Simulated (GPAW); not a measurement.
# CuNiAu: what the settings do to the optical spectrum

Aim: to see which settings the spectrum of CuNiAu depends on, and what each costs.

Main program and level: GPAW 26.7.0; DFT, RPBE, plane-wave PAW (GPAW data sets), scalar-relativistic, RPA, optical limit.

### Step 1. The structure

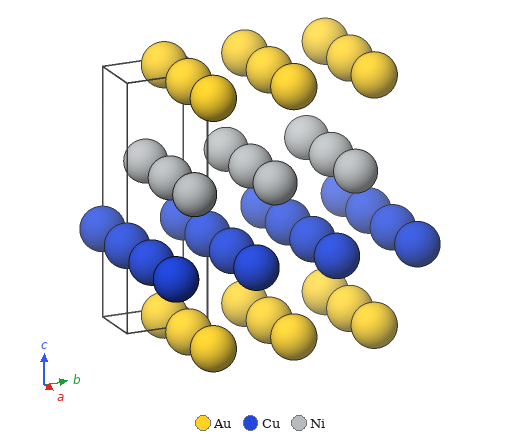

The starting structure, seen slightly off an axis (gold yellow, copper blue, nickel light grey). 3×3×1 cells are drawn. Some periodic images of atoms are drawn too.

### Step 2. Ground state

The self-consistent density comes first; it also tells whether there is a gap, which decides the occupations and the need for a Drude term.

This step: DFT, RPBE, plane-wave PAW (GPAW data sets), scalar-relativistic, ground state (GPAW 26.7.0).

Input file gs.py:

```python
from ase import Atoms
from ase.dft.bandgap import bandgap
from gpaw import GPAW, PW, FermiDirac

atoms = Atoms(['Au', 'Cu', 'Ni'],
              cell=[[2.74582291, 0.00000000, 0.00000000],
                    [-1.37291146, 2.37795239, 0.00000000],
                    [0.00000000, 0.00000000, 6.34097912]],
              scaled_positions=[[0.33333333, 0.66666667, 0.99785600],
                                [0.00000000, 0.00000000, 0.35092300],
                                [0.66666667, 0.33333333, 0.65122100]],
              pbc=[True, True, True])
atoms.set_initial_magnetic_moments([0.0, 0.6, 1.0])
atoms.calc = GPAW(mode=PW(400), xc='RPBE', kpts={'size': (9, 9, 4), 'gamma': True},
                  occupations=FermiDirac(0.05), maxiter=150, txt='gs.txt')
print('energy (eV)', atoms.get_potential_energy())
print('Fermi level (eV)', atoms.calc.get_fermi_level())
print('valence electrons', atoms.calc.get_number_of_electrons())
print('gap (eV)', bandgap(atoms.calc, output=None)[0])
print('direct gap (eV)', bandgap(atoms.calc, direct=True, output=None)[0])
print('moments', atoms.get_magnetic_moments().round(3).tolist())
atoms.calc.write('gs.gpw')
```

Run with:

```sh
> OMP_NUM_THREADS=1 python gs.py
```

Numbers of over 12 decimals in the logs are rounded to 6 here.

The program printed:

```text
__  _  _
 | _ |_)|_||  |
 |__||  | ||/\| - 26.7.0

Versions:
  Python: 3.12.14
  ASE:    3.29.0
  Numpy:  2.5.5
  Scipy:  1.18.1
  Libxc:  7.0.0

Input parameters:
  mode=PW(ecut=400.0),
  kpts=MonkhorstPack(size=(9, 9, 4), gamma=True),
  maxiter=150,
  occupations=Occupations(name='fermi-dirac', width=0.05, fixmagmom=False),
  xc=XC(name='RPBE')

Diagonalizing LCAO Hamiltonian
Converting LCAO to pw mode

        Au

[...]
|         14 |         6.580 |     1.000 |         6.614 |     1.000 |
[...]
|         26 |        28.524 |     0.000 |        28.546 |     0.000 |
|         27 |        28.524 |     0.000 |        28.546 |     0.000 |

No gap
No difference between direct/indirect transitions

--- standard output ---
energy (eV) -11.961235
Fermi level (eV) 8.516010
valence electrons 38.0
gap (eV) 0.0
direct gap (eV) 0.0
moments [-0.001, -0.0, 0.299]
[key lines of the parts left out:]
Converged in 17 steps
Free energy:     -11.969205
dipole moment: (-4.455280, -4.289546, 21.485486)  # |e|*Ang
```

The job ended after 2 min (1 thread of Arm Neoverse V2, shared host; peak memory 0.23 GiB).

Read-outs, printed or worked out from the files:

* energy: -11.96 eV
* Fermi energy: 8.516 eV
* electrons: 38
* site moments: -0.001, 0, 0.299 μB

There are states at the Fermi level within the smearing, so the occupations stay smeared and the carriers get a Drude term.

### Step 3. Bands for the response

The response needs many more empty bands than the density does.

This step: DFT, RPBE, plane-wave PAW (GPAW data sets), scalar-relativistic, bands at fixed density (GPAW 26.7.0).

Input file nscf.py:

```python
from ase.dft.bandgap import bandgap
from gpaw import GPAW, FermiDirac

calc = GPAW('gs.gpw').fixed_density(kpts={'size': (17, 17, 7), 'gamma': True}, nbands=38, convergence={'bands': 32},
                                    occupations=FermiDirac(0.05), txt='nscf.txt')
print('gap (eV)', bandgap(calc, output=None)[0])
print('direct gap (eV)', bandgap(calc, direct=True, output=None)[0])
calc.write('full.gpw', mode='all')
```

Run with:

```sh
> OMP_NUM_THREADS=1 python nscf.py
```

The program printed:

```text
Diagonalizing LCAO Hamiltonian
Converting LCAO to pw mode
convergence criteria:
- Maximum integral of absolute [eigenst]ate change: 4e-08 eV^2 / valence electron
maximum number of iterations: 150

SCF iterations
|iter     |      energy | eigst |  dens |  magmom |
|iter:   1||             | +2.06 |       |  +0.2682|
|iter:   2||             | +0.56 |       |  +0.2682|
|iter:   3||             | -0.44 |       |  +0.2682|
[...]
|iter:   8||             | -6.04 |       |  +0.2682|
|iter:   9||             | -7.13 |       |  +0.2682|
|iter:  10||             | -7.67c|       |  +0.2682|
SCF steps: 10
  __  _  _
 | _ |_)|_||  |
 |__||  | ||/\| - 26.7.0

Versions:
  Python: 3.12.14
  ASE:    3.29.0
  Numpy:  2.5.5
  Scipy:  1.18.1
  Libxc:  7.0.0

Input parameters:
  mode=PW(ecut=400.0),
  convergence={'bands': 32},
  gpts=array([14, 14, 30]),
  kpts=MonkhorstPack(size=(17, 17, 7), gamma=True),
  maxiter=150,
  nbands=38,
  occupations=Occupations(name='fermi-dirac', width=0.05, fixmagmom=False),
  parallel={},
  xc=XC(name='RPBE')

--- standard output ---
gap (eV) 0.0
direct gap (eV) 0.0
```

The job ended after 7.6 min (1 thread; peak memory 0.81 GiB).

### Step 4. Dielectric function, RPA

Transitions between filled and empty bands, summed over the zone, give the optical response, so mesh, band count and broadening shape it.

The induced potential is part of this response.

This step: DFT, RPBE, plane-wave PAW (GPAW data sets), scalar-relativistic, RPA, optical limit (GPAW 26.7.0).

Input file df.py:

```python
from gpaw.response.df import DielectricFunction

df = DielectricFunction('full.gpw', frequencies={'type': 'nonlinear', 'domega0': 0.03, 'omega2': 8},
                        ecut=30,
                        eta=0.15,
                        nbands=32,
                        rate=0.03,
                        txt='df.txt')
for direction in ['x', 'z']:
    df.get_dielectric_function(xc='RPA', direction=direction, filename=f'df_{direction}.csv')
```

Run with:

```sh
> OMP_NUM_THREADS=1 python df.py
```

The program printed:

```text
Using integrator: PointIntegrator
NonLinearFrequencyDescriptor(from 0.000 to 87.150 eV, 528 points)
Nonperiodic BCs:  [False False False]
Using integrator: PointIntegrator
NonLinearFrequencyDescriptor(from 0.000 to 87.150 eV, 528 points)
Nonperiodic BCs:  [False False False]
Using integrator: PointIntegrator

Calculating chi0 body with:
    Ground state adapter containing:
    Number of spins: 2
    Number of kpoints: 2023
    Number of irreducible kpoints: 540
    Number of completely occupied states: 15
    Number of partially occupied states: 21

[...]
Integral kind: spectral function wings

Calculating drude chi0 with:
    Number of frequency points:528
    Plasma frequency decay rate: 0.03 eV

    Ground state adapter containing:
    Number of spins: 2
    Number of kpoints: 2023
    Number of irreducible kpoints: 540
    Number of completely occupied states: 15
    Number of partially occupied states: 21

Symmetries of q_c:
    Direct symmetries (Uq -> q): 2
    Indirect symmetries (TUq -> q): 2
In total 4 allowed symmetries.

540 groups of equivalent kpoints. 73.306970% reduction.

Integral kind: intraband
Plasma frequency:
[[5.78-0.j   0.  +0.02j 0.01+0.j  ]
 [0.  +0.02j 5.78-0.j   0.  -0.01j]
 [0.01+0.j   0.  -0.01j 5.06-0.j  ]]
```

It took 90 s on 1 thread; peak memory 0.39 GiB.

Sum at mesh points, not converged in k. Table of Im ε by photon energy; read off at these points:

```
photon energy (eV)  E ∥ x  E ∥ z
                 2   15.4   14.3
                 4   7.03   7.18
                 6   4.34   4.19
                 8   2.63   2.52
                10   1.97   2.12
                12   1.59   1.82
                14   1.49   1.45
                16   1.09   1.04
                18  0.888  0.781
                20  0.782  0.742
```

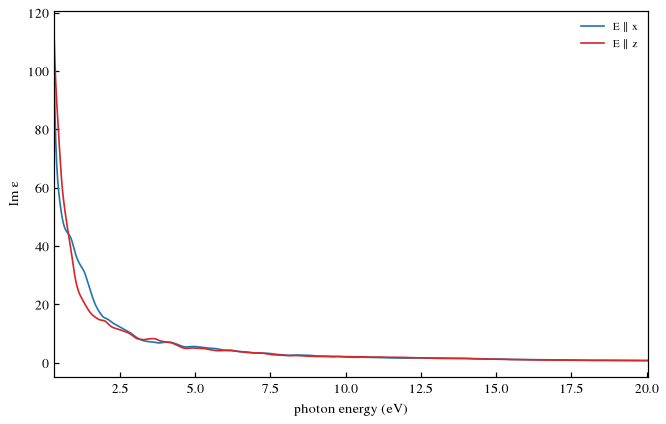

Im ε, plotted against photon energy.

### Step 5. Broadening, 0.3 eV

The broadening is typed; it stands in for lifetimes and for the finite mesh, and it sets peak heights.

Input file df.py:

```python
from gpaw.response.df import DielectricFunction

df = DielectricFunction('full.gpw', frequencies={'type': 'nonlinear', 'domega0': 0.03, 'omega2': 8},
                        ecut=30,
                        eta=0.3,
                        nbands=32,
                        rate=0.03,
                        txt='df.txt')
for direction in ['x']:
    df.get_dielectric_function(xc='RPA', direction=direction, filename=f'df_{direction}.csv')
```

Run with:

```sh
> OMP_NUM_THREADS=1 python df.py
```

The program printed:

```text
Using integrator: PointIntegrator
NonLinearFrequencyDescriptor(from 0.000 to 87.150 eV, 528 points)
Nonperiodic BCs:  [False False False]
Using integrator: PointIntegrator
NonLinearFrequencyDescriptor(from 0.000 to 87.150 eV, 528 points)
Nonperiodic BCs:  [False False False]
Using integrator: PointIntegrator

Calculating chi0 body with:
    Ground state adapter containing:
    Number of spins: 2
    Number of kpoints: 2023
    Number of irreducible kpoints: 540
    Number of completely occupied states: 15
    Number of partially occupied states: 21

[...]
Integral kind: spectral function wings

Calculating drude chi0 with:
    Number of frequency points:528
    Plasma frequency decay rate: 0.03 eV

    Ground state adapter containing:
    Number of spins: 2
    Number of kpoints: 2023
    Number of irreducible kpoints: 540
    Number of completely occupied states: 15
    Number of partially occupied states: 21

Symmetries of q_c:
    Direct symmetries (Uq -> q): 2
    Indirect symmetries (TUq -> q): 2
In total 4 allowed symmetries.

540 groups of equivalent kpoints. 73.306970% reduction.

Integral kind: intraband
Plasma frequency:
[[5.78-0.j   0.  +0.02j 0.01+0.j  ]
 [0.  +0.02j 5.78-0.j   0.  -0.01j]
 [0.01+0.j   0.  -0.01j 5.06-0.j  ]]
```

The job ended after 89 s (1 thread; peak memory 0.39 GiB).

The runs together. Im ε against photon energy; read off at these points:

```
photon energy (eV)  base run  broadening, 0.3 eV
                 1      38.1                32.9
                 2      15.4                15.5
                 3      9.06                9.19
                 4      7.03                6.87
                 5      5.56                5.45
                 6      4.34                4.38
                 7      3.33                3.42
                 8      2.63                2.72
                 9      2.36                2.40
                10      1.97                2.02
                11      1.83                1.83
                12      1.59                1.63
                13      1.63                1.61
                14      1.49                1.47
                15      1.29                1.28
                16      1.09                1.10
                17     0.955               0.979
                18     0.888               0.896
                19     0.831               0.828
                20     0.782               0.787
```

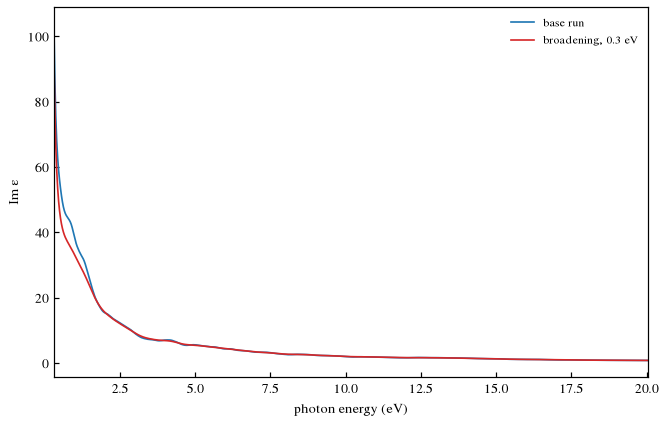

Im ε, plotted against photon energy.

### Step 6. One more variant

In this try the input is made faulty on purpose, to show what that does.

df.py: that of step 5 with these lines changed.

```diff
@@ -4,4 +4,4 @@
                         ecut=30,
-                        eta=0.3,
-                        nbands=32,
+                        eta=0.15,
+                        nbands=20,
                         rate=0.03,
```

Run with:

```sh
> OMP_NUM_THREADS=1 python df.py
```

The program printed:

```text
Using integrator: PointIntegrator
NonLinearFrequencyDescriptor(from 0.000 to 67.765 eV, 502 points)
Nonperiodic BCs:  [False False False]
Using integrator: PointIntegrator
NonLinearFrequencyDescriptor(from 0.000 to 67.765 eV, 502 points)
Nonperiodic BCs:  [False False False]
Using integrator: PointIntegrator

Calculating chi0 body with:
    Ground state adapter containing:
    Number of spins: 2
    Number of kpoints: 2023
    Number of irreducible kpoints: 540
    Number of completely occupied states: 15
    Number of partially occupied states: 21

    Linear response parametrization:
    q_c: [0.0, 0.0, 0.0]
    Number of frequency points: 502
    Planewave cutoff: 30.0
    Number of bands: 20
    Number of planewaves: 11
    Broadening (eta): 0.15

Integrating chi0 body.

Symmetries of q_c:
    Direct symmetries (Uq -> q): 2
    Indirect symmetries (TUq -> q): 2
In total 4 allowed symmetries.

540 groups of equivalent kpoints. 73.306970% reduction.

Integral kind: spectral function

Calculating chi0 optical extensions with:
    Ground state adapter containing:
    Number of spins: 2
    Number of kpoints: 2023
    Number of irreducible kpoints: 540
    Number of completely occupied states: 15
    Number of partially occupied states: 21

    Linear response parametrization:
    Number of frequency points: 502
    Planewave cutoff: 30.0
    Number of bands: 20
    Number of planewaves: 11
    Broadening (eta): 0.15
Integrating chi0 head and wings.

Symmetries of q_c:
    Direct symmetries (Uq -> q): 2
    Indirect symmetries (TUq -> q): 2
In total 4 allowed symmetries.

540 groups of equivalent kpoints. 73.306970% reduction.

Integral kind: spectral function wings

Calculating drude chi0 with:
    Number of frequency points:502
    Plasma frequency decay rate: 0.03 eV

    Ground state adapter containing:
    Number of spins: 2
    Number of kpoints: 2023
    Number of irreducible kpoints: 540
    Number of completely occupied states: 15
    Number of partially occupied states: 21

Symmetries of q_c:
    Direct symmetries (Uq -> q): 2
    Indirect symmetries (TUq -> q): 2
In total 4 allowed symmetries.

540 groups of equivalent kpoints. 73.306970% reduction.

Integral kind: intraband
Plasma frequency:
[[5.78-0.j   0.  +0.02j 0.01+0.j  ]
 [0.  +0.02j 5.78-0.j   0.  -0.01j]
 [0.01+0.j   0.  -0.01j 5.06-0.j  ]]
```

Elapsed: 43 s, on 1 thread; peak memory 0.39 GiB.

The run finished. A setting was moved off its sound value on purpose, so it serves as a test and not as the result.

The fault put into the input: too few bands in the response.

The cure is to go back to the base run's input.

The runs together. The Im ε by photon energy; read off at these points:

```
photon energy (eV)  sound run  this run
                 1       38.1      33.9
                 2       15.4      12.8
                 3       9.06      6.38
                 4       7.03      3.72
                 5       5.56      2.37
                 6       4.34      1.48
                 7       3.33     0.690
                 8       2.63     0.447
                 9       2.36     0.150
                10       1.97    0.0446
                11       1.83    0.0271
                12       1.59    0.0191
                13       1.63    0.0143
                14       1.49    0.0111
                15       1.29   0.00877
                16       1.09   0.00709
                17      0.955   0.00583
                18      0.888   0.00485
                19      0.831   0.00409
                20      0.782   0.00348
```

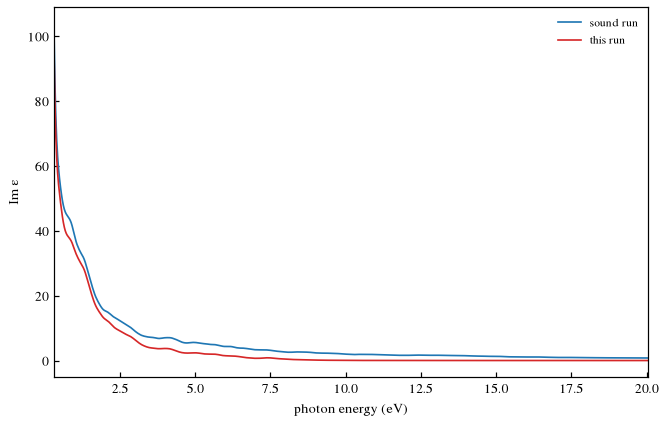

Im ε against photon energy.

### Step 7. Carrier damping, 0.01 eV

The carriers' scattering rate is a typed number in the Drude term.

df.py: that of step 6 with these lines changed.

```diff
@@ -5,4 +5,4 @@
                         eta=0.15,
-                        nbands=20,
-                        rate=0.03,
+                        nbands=32,
+                        rate=0.01,
                         txt='df.txt')
```

Run with:

```sh
> OMP_NUM_THREADS=1 python df.py
```

The program printed:

```text
Using integrator: PointIntegrator
NonLinearFrequencyDescriptor(from 0.000 to 87.150 eV, 528 points)
Nonperiodic BCs:  [False False False]
Using integrator: PointIntegrator
NonLinearFrequencyDescriptor(from 0.000 to 87.150 eV, 528 points)
Nonperiodic BCs:  [False False False]
Using integrator: PointIntegrator

Calculating chi0 body with:
    Ground state adapter containing:
    Number of spins: 2
    Number of kpoints: 2023
    Number of irreducible kpoints: 540
    Number of completely occupied states: 15
    Number of partially occupied states: 21

[...]
Integral kind: spectral function wings

Calculating drude chi0 with:
    Number of frequency points:528
    Plasma frequency decay rate: 0.01 eV

    Ground state adapter containing:
    Number of spins: 2
    Number of kpoints: 2023
    Number of irreducible kpoints: 540
    Number of completely occupied states: 15
    Number of partially occupied states: 21

Symmetries of q_c:
    Direct symmetries (Uq -> q): 2
    Indirect symmetries (TUq -> q): 2
In total 4 allowed symmetries.

540 groups of equivalent kpoints. 73.306970% reduction.

Integral kind: intraband
Plasma frequency:
[[5.78-0.j   0.  +0.02j 0.01+0.j  ]
 [0.  +0.02j 5.78-0.j   0.  -0.01j]
 [0.01+0.j   0.  -0.01j 5.06-0.j  ]]
```

Wall time 90 s (1 thread); peak memory 0.39 GiB.

The runs together. The Im ε by photon energy; read off at these points:

```
photon energy (eV)  base run  carrier damping, 0.01 eV
                 2      15.4                      15.2
                 4      7.03                      7.01
                 6      4.34                      4.33
                 8      2.63                      2.62
                10      1.97                      1.97
                12      1.59                      1.59
                14      1.49                      1.49
                16      1.09                      1.09
                18     0.888                     0.888
                20     0.782                     0.782
```

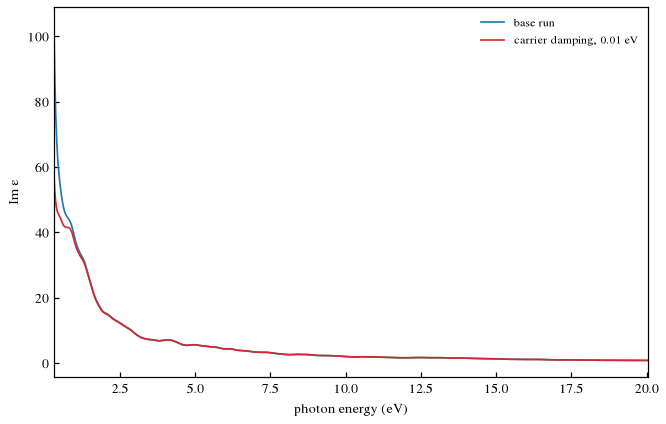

Im ε against photon energy.

### Step 8. Results

**Reading.** The carriers' damping of 0.03 eV is typed, not computed; it shapes the response at the lowest energies. Spin-orbit coupling is left out although heavy atoms are present. The magnetic state comes from one start and need not be the lowest. The curves end at 20 eV, about where the summed bands run out. In this version of GPAW the matrix elements of the optical limit are incomplete, which can lower ε − 1 by up to a tenth where first-row anions or d states rule, and shift it by more in d metals. GPAW's carrier term has the form −ωp²/(ω + i·rate)², which damps like twice the rate and fails at low energy, so the curves leave the lowest energies out. In the base run the sum runs over mesh points 0.16 Å⁻¹ apart with no interpolation, so peaks are partly noise of the mesh, and the Drude plasma energy, a sum over the Fermi surface, isn't converged.

[Machine, clock and banner lines and Python warnings are left out of the logs.]

[Logs are printed without paths, hosts, clocks, repeated set-up lines and the standing remarks that a program may print on its own settings, such as how far it seeks lower states.]

[Hosts, paths, dates, database ids (printed as entryN), source tags and the programs' standing remarks are cut or masked in the printed files.]
